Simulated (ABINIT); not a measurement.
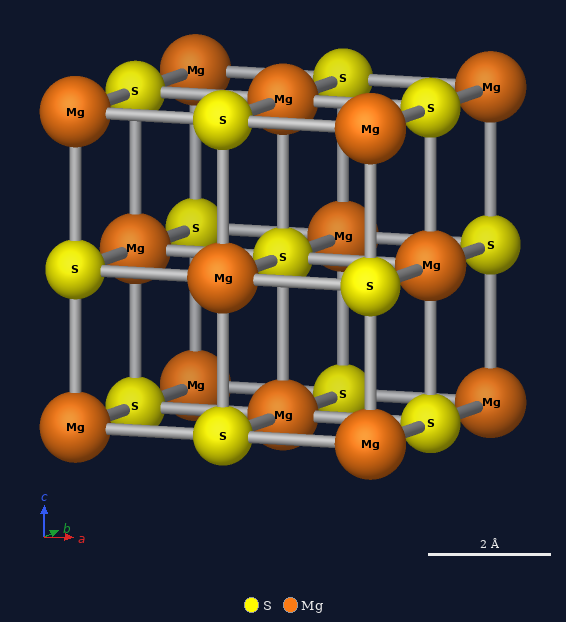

The input geometry (ball-and-stick view of the cell 4 times as large as that of the calculation, set on its symmetry axes, seen slightly off an axis). An atom can appear more than once, as a periodic image. Near neighbours in the periodic cell (some may lie outside the picture): S has 6 Mg at 2.62 Å; Mg has 6 S at 2.62 Å.

# Rpa calculation of MgS (part 1 of 2)

The run: rpa calculation of MgS (Fm-3m, 2 atoms in the cell). Method and program: Kohn-Sham DFT of a periodic cell, PBE, PseudoDojo NC SR PBE v0.5 standard, RPA, no spin polarisation (ABINIT 10.8.3).

The structure derives from an entry of the Crystallography Open Database.

## Input file
```
ndtset 3

pp_dirpath "./"
pseudos "S.upf, Mg.upf"

acell 3*1.0
rprim
     0.0000000000     4.9430243520     4.9430243520
     4.9430243520     0.0000000000     4.9430243520
     4.9430243520     4.9430243520     0.0000000000
ntypat 2
znucl 16 12
natom 2
typat 1 2
chkprim 0
chksymtnons 0
tolsym 1.0e-6
xred
            1/2            1/2            1/2
            0.0            0.0            0.0

ecut 42.0
ecutsm 0.5

kptopt 1
ngkpt 4 4 4
nshiftk 1
shiftk 0.0 0.0 0.0
istwfk *1

ixc 11

occopt 1

nstep 80
diemac 6.0

iomode 3
prteig 0
prtebands 0

nband1 8
tolvrs1 1.0e-12
prtden1 1
prtwf1 0

iscf2 -2
getden2 1
nband2 176
nbdbuf2 16
tolwfr2 1.0e-12
nstep2 120
prtden2 0

optdriver3 3
getwfk3 2
nband3 160
ecuteps3 8.0
ecutwfn3 25.0
inclvkb3 2
gwcalctyp3 1
gwrpacorr3 1
nfreqim3 6
```

Launch command:
```bash
abinit run.abi > log 2>&1
```

## Output
```
.Version 10.8.3 of ABINIT
 DATASET    1 : space group Fm -3 m (#225); Bravais cF (face-center cubic)
================================================================================
 Values of the parameters that define the memory need for DATASET  1.
     intxc =       0    ionmov =       0      iscf =       7    lmnmax =       6
     lnmax =       6     mgfft =      45  mpssoang =       3    mqgrid =    3001
     natom =       2  nloc_mem =       1    nspden =       1   nspinor =       1
    nsppol =       1      nsym =      48    n1xccc =    2501    ntypat =       2
    occopt =       1   xclevel =       2
       mpw =        3156          nfft =       91125          nkpt =           8
================================================================================
================================================================================

 DATASET    2 : space group Fm -3 m (#225); Bravais cF (face-center cubic)
================================================================================
 Values of the parameters that define the memory need for DATASET  2.
     intxc =       0    ionmov =       0      iscf =      -2    lmnmax =       6
     lnmax =       6     mgfft =      45  mpssoang =       3    mqgrid =    3001
     natom =       2  nloc_mem =       1    nspden =       1   nspinor =       1
    nsppol =       1      nsym =      48    n1xccc =    2501    ntypat =       2
    occopt =       1   xclevel =       2
       mpw =        3156          nfft =       91125          nkpt =           8
================================================================================
================================================================================

 DATASET    3 : space group Fm -3 m (#225); Bravais cF (face-center cubic)
================================================================================
 Values of the parameters that define the memory need for DATASET  3.
     intxc =       0    ionmov =       0      iscf =       7    lmnmax =       6
     lnmax =       6     mgfft =      32  mpssoang =       3    mqgrid =    3001
     natom =       2  nloc_mem =       1    nspden =       1   nspinor =       1
    nsppol =       1      nsym =      48    n1xccc =    2501    ntypat =       2
    occopt =       1   xclevel =       2
       mpw =        1459          nfft =       32768          nkpt =           8
================================================================================
================================================================================

--------------------------------------------------------------------------------
------------- Echo of variables that govern the present computation ------------
--------------------------------------------------------------------------------
 -outvars: echo values of preprocessed input variables --------
            acell      1.0000000000E+00  1.0000000000E+00  1.0000000000E+00 Bohr
              amu      3.20660000E+01  2.43050000E+01
          chkprim           0
      chksymtnons           0
           diemac      6.00000000E+00
             ecut1     4.20000000E+01 Hartree
             ecut2     4.20000000E+01 Hartree
             ecut3     2.50000000E+01 Hartree
          ecuteps1     0.00000000E+00 Hartree
          ecuteps2     0.00000000E+00 Hartree
          ecuteps3     8.00000000E+00 Hartree
           ecutsm      5.00000000E-01 Hartree
          ecutwfn1     0.00000000E+00 Hartree
          ecutwfn2     0.00000000E+00 Hartree
          ecutwfn3     2.50000000E+01 Hartree
           getden1          0
           getden2          1
           getden3          0
           getwfk1          0
           getwfk2          0
           getwfk3          2
        gwcalctyp1          0
        gwcalctyp2          0
        gwcalctyp3          1
        gwrpacorr1          0
        gwrpacorr2          0
        gwrpacorr3          1
             iscf1          7
             iscf2         -2
             iscf3          7
              ixc          11
           jdtset        1    2    3
         kptrlatt        4    0    0      0    4    0      0    0    4
          kptrlen      2.79619683E+01
            natom           2
            nband1          8
            nband2        176
            nband3        160
           nbdbuf1          0
           nbdbuf2         16
           nbdbuf3          0
           ndtset           3
          nfreqim1         -1
          nfreqim2         -1
          nfreqim3          6
            ngfft1         45      45      45
            ngfft2         45      45      45
            ngfft3         32      32      32
             nkpt           8
           npweps1          0
           npweps2          0
           npweps3        259
            nstep1         80
            nstep2        120
            nstep3         80
             nsym          48
           ntypat           2
        optdriver1          0
        optdriver2          0
        optdriver3          3
           prtden1          1
           prtden2          0
           prtden3          1
        prtebands           0
           prteig           0
            prtwf1          0
            prtwf2          1
            prtwf3          1
            rprim      0.0000000000E+00  4.9430243520E+00  4.9430243520E+00
                       4.9430243520E+00  0.0000000000E+00  4.9430243520E+00
                       4.9430243520E+00  4.9430243520E+00  0.0000000000E+00
          spgroup         225
           tolsym      1.00000000E-06
           tolvrs1     1.00000000E-12
           tolvrs2     0.00000000E+00
           tolvrs3     0.00000000E+00
           tolwfr1     0.00000000E+00
           tolwfr2     1.00000000E-12
           tolwfr3     0.00000000E+00
            typat      1  2
           xangst      2.6157358382E+00  2.6157358382E+00  2.6157358382E+00
                       0.0000000000E+00  0.0000000000E+00  0.0000000000E+00
            xcart      4.9430243520E+00  4.9430243520E+00  4.9430243520E+00
                       0.0000000000E+00  0.0000000000E+00  0.0000000000E+00
             xred      5.0000000000E-01  5.0000000000E-01  5.0000000000E-01
                       0.0000000000E+00  0.0000000000E+00  0.0000000000E+00
            znucl       16.00000   12.00000

================================================================================

 chkinp: Checking input parameters for consistency, jdtset=   1.

 chkinp: Checking input parameters for consistency, jdtset=   2.

 chkinp: Checking input parameters for consistency, jdtset=   3.

================================================================================
== DATASET  1 ==================================================================

--- !DatasetInfo
iteration_state: {dtset: 1, }
dimensions: {natom: 2, nkpt: 8, mband: 8, nsppol: 1, nspinor: 1, nspden: 1, mpw: 3156, }
cutoff_energies: {ecut:  42.0, pawecutdg:  -1.0, }
electrons: {nelect:   1.60000000E+01, charge:   0.00000000E+00, occopt:   1.00000000E+00, tsmear:   1.00000000E-02, }
meta: {optdriver: 0, ionmov: 0, optcell: 0, iscf: 7, paral_kgb: 0, }
...

 Exchange-correlation functional for the present dataset will be:
  GGA: Perdew-Burke-Ernzerhof functional - ixc=11
  J.P.Perdew, K.Burke, M.Ernzerhof, PRL 77, 3865 (1996)

 Real(R)+Recip(G) space primitive vectors, cartesian coordinates (Bohr,Bohr^-1):
 R(1)=  0.0000000  4.9430244  4.9430244  G(1)= -0.1011526  0.1011526  0.1011526
 R(2)=  4.9430244  0.0000000  4.9430244  G(2)=  0.1011526 -0.1011526  0.1011526
 R(3)=  4.9430244  4.9430244  0.0000000  G(3)=  0.1011526  0.1011526 -0.1011526
 Unit cell volume ucvol=  2.4155067E+02 bohr^3
 Angles (23,13,12)=  6.00000000E+01  6.00000000E+01  6.00000000E+01 degrees

 getcut: wavevector=  0.0000  0.0000  0.0000  ngfft=  45  45  45
         ecut(hartree)=     42.000   => boxcut(ratio)=   2.15752

--- Pseudopotential description ------------------------------------------------
- pspini: atom type   1  psp file is ./S.upf
  16.00000   6.00000  220131                  znucl, zion, pspdat
12 -101130 2 -1 1148                          pspcod,pspxc,lmax,lloc,mmax
     nproj     2     2     2

- pspini: atom type   2  psp file is ./Mg.upf
  12.00000  10.00000  171031                  znucl, zion, pspdat
12 -101130 1 -1 1510                          pspcod,pspxc,lmax,lloc,mmax
     nproj     2     2     0

   2.92331580E+02                                ecore*ucvol(ha*bohr**3)
--------------------------------------------------------------------------------

================================================================================

--- !BeginCycle
iteration_state: {dtset: 1, }
solver: {iscf: 7, nstep: 80, nline: 4, wfoptalg: 0, }
tolerances: {tolvrs: 1.00E-12, }
...

     iter   Etot(hartree)      deltaE(h)  residm     vres2
 ETOT  1  -70.459430047181    -7.046E+01 1.318E-01 1.915E+02
 ETOT  2  -70.502000647001    -4.257E-02 9.253E-06 1.932E+01
 ETOT  3  -70.503712912590    -1.712E-03 1.633E-05 3.065E-01
 ETOT  4  -70.503726069564    -1.316E-05 8.753E-08 5.216E-03
 ETOT  5  -70.503726332935    -2.634E-07 7.500E-09 5.099E-04
 ETOT  6  -70.503726392824    -5.989E-08 1.152E-09 3.970E-06
 ETOT  7  -70.503726393244    -4.199E-10 4.733E-12 2.357E-07
 ETOT  8  -70.503726393258    -1.380E-11 1.393E-13 3.987E-10
 ETOT  9  -70.503726393255     2.601E-12 9.681E-17 1.052E-12
 ETOT 10  -70.503726393261    -5.883E-12 3.159E-19 1.764E-14

 At SCF step   10       vres2   =  1.76E-14 < tolvrs=  1.00E-12 =>converged.

 Cartesian components of stress tensor (hartree/bohr^3)
  sigma(1 1)= -1.16177131E-05  sigma(3 2)=  0.00000000E+00
  sigma(2 2)= -1.16177131E-05  sigma(3 1)=  0.00000000E+00
  sigma(3 3)= -1.16177131E-05  sigma(2 1)=  0.00000000E+00

--- !ResultsGS
iteration_state: {dtset: 1, }
comment   : Summary of ground state results
lattice_vectors:
- [  0.0000000,   4.9430244,   4.9430244, ]
- [  4.9430244,   0.0000000,   4.9430244, ]
- [  4.9430244,   4.9430244,   0.0000000, ]
lattice_lengths: [   6.99049,    6.99049,    6.99049, ]
lattice_angles: [ 60.000,  60.000,  60.000, ] # degrees, (23, 13, 12)
lattice_volume:   2.4155067E+02
convergence: {deltae: -5.883E-12, res2:  1.764E-14, residm:  3.159E-19, diffor: null, }
etotal    :  -7.05037264E+01
entropy   :   0.00000000E+00
fermie    :   1.52534581E-01
cartesian_stress_tensor: # hartree/bohr^3
- [ -1.16177131E-05,   0.00000000E+00,   0.00000000E+00, ]
- [  0.00000000E+00,  -1.16177131E-05,   0.00000000E+00, ]
- [  0.00000000E+00,   0.00000000E+00,  -1.16177131E-05, ]
pressure_GPa:   3.4180E-01
xred      :
- [  5.0000E-01,   5.0000E-01,   5.0000E-01,  S]
- [  0.0000E+00,   0.0000E+00,   0.0000E+00, Mg]
cartesian_forces: # hartree/bohr
- [ -0.00000000E+00,  -0.00000000E+00,  -0.00000000E+00, ]
- [ -0.00000000E+00,  -0.00000000E+00,  -0.00000000E+00, ]
force_length_stats: {min:   0.00000000E+00, max:   0.00000000E+00, mean:   0.00000000E+00, }
...

 Integrated electronic density in atomic spheres:
 ------------------------------------------------
 Atom  Sphere_radius  Integrated_density
    1        2.00000          3.99627912
    2        2.00000          8.25685650
================================================================================

 ----iterations are completed or convergence reached----

 Mean square residual over all n,k,spin=   11.796E-20; max=  31.591E-20
 reduced coordinates (array xred) for    2 atoms
       0.500000000000      0.500000000000      0.500000000000
       0.000000000000      0.000000000000      0.000000000000
 rms dE/dt=  0.0000E+00; max dE/dt=  0.0000E+00; dE/dt below (all hartree)
    1       0.000000000000      0.000000000000      0.000000000000
    2       0.000000000000      0.000000000000      0.000000000000

 cartesian coordinates (angstrom) at end:
    1      2.61573583824242     2.61573583824242     2.61573583824242
    2      0.00000000000000     0.00000000000000     0.00000000000000

 cartesian forces (hartree/bohr) at end:
    1     -0.00000000000000    -0.00000000000000    -0.00000000000000
    2     -0.00000000000000    -0.00000000000000    -0.00000000000000
 frms,max,avg= 0.0000000E+00 0.0000000E+00   0.000E+00  0.000E+00  0.000E+00 h/b

 cartesian forces (eV/Angstrom) at end:
    1     -0.00000000000000    -0.00000000000000    -0.00000000000000
    2     -0.00000000000000    -0.00000000000000    -0.00000000000000
 frms,max,avg= 0.0000000E+00 0.0000000E+00   0.000E+00  0.000E+00  0.000E+00 e/A
 length scales=  1.000000000000  1.000000000000  1.000000000000 bohr
              =  0.529177210544  0.529177210544  0.529177210544 angstroms
 Fermi (or HOMO) energy (hartree) =   0.15253   Average Vxc (hartree)=  -0.36128
 Eigenvalues (hartree) for nkpt=   8  k points:
 kpt#   1, nband=  8, wtk=  0.01563, kpt=  0.0000  0.0000  0.0000 (reduced coord)
  -2.59861   -1.37675   -1.37675   -1.37675   -0.30954    0.15253    0.15253    0.15253
 prteigrs : prtvol=0 or 1, do not print more k-points.

--- !EnergyTerms
iteration_state     : {dtset: 1, }
comment             : Components of total free energy in Hartree
kinetic             :  3.78690081483053E+01
hartree             :  2.23106840464224E+01
xc                  : -1.11358497525386E+01
Ewald energy        : -3.81501857236436E+01
psp_core            :  1.21022881244146E+00
local_psp           : -6.60603465152769E+01
non_local_psp       : -1.65472654089711E+01
total_energy        : -7.05037263932610E+01
total_energy_eV     : -1.91850413066799E+03
band_energy         : -1.35377058532708E+01
...

 Cartesian components of stress tensor (hartree/bohr^3)
  sigma(1 1)= -1.16177131E-05  sigma(3 2)=  0.00000000E+00
  sigma(2 2)= -1.16177131E-05  sigma(3 1)=  0.00000000E+00
  sigma(3 3)= -1.16177131E-05  sigma(2 1)=  0.00000000E+00

-Cartesian components of stress tensor (GPa)         [Pressure=  3.4180E-01 GPa]
- sigma(1 1)= -3.41804920E-01  sigma(3 2)=  0.00000000E+00
- sigma(2 2)= -3.41804920E-01  sigma(3 1)=  0.00000000E+00
- sigma(3 3)= -3.41804920E-01  sigma(2 1)=  0.00000000E+00

================================================================================
== DATASET  2 ==================================================================
```

The ABINIT run behind this (2 atoms in its input) took 6 min of wall time on one thread of Arm Neoverse V1. The host was shared with other jobs.
